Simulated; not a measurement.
# Na on the Sr site in SrO: how the atoms around it move

Na on the Sr site in SrO, a crystal with space group Fm3̄m: neutral, in a supercell of 54 atoms whose total spin moment was set to 1 μB. The atoms were relaxed with r²SCAN.

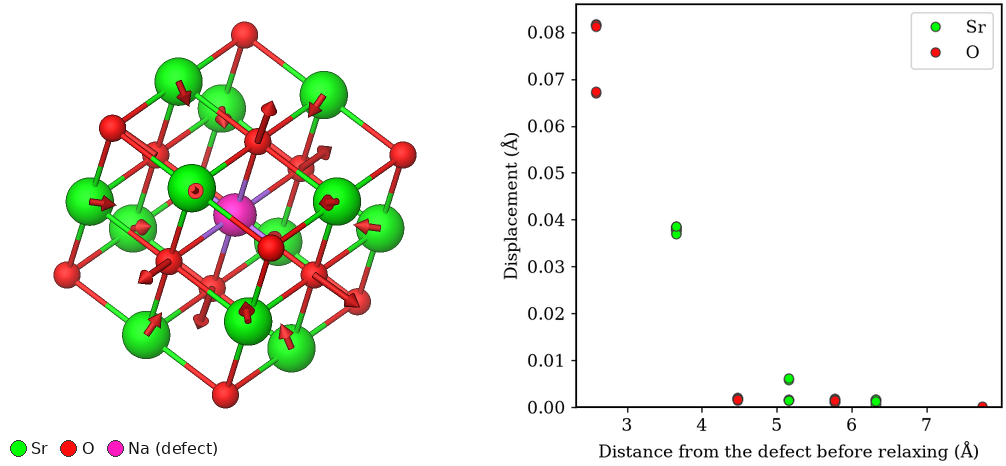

Left: the surroundings of the defect before relaxing, with arrows 18 times as long as the displacements. Right: how far each other atom moves.

The nearest neighbours of the Na atom are six O. Their distance from it grows from 2.58 to 2.66 Å on average. The largest displacement of another atom is 0.08 Å; beyond 5.5 Å, half the shortest distance between a defect and its periodic image, no atom moves by more than 0.01 Å.

Run time: 7.8 min on 4 threads of Arm Neoverse V2, shared host (relaxation of atoms, r2SCAN, spin-polarised, NaSr26O27, 54 atoms, k-mesh 1×1×1, cutoff 500 eV).
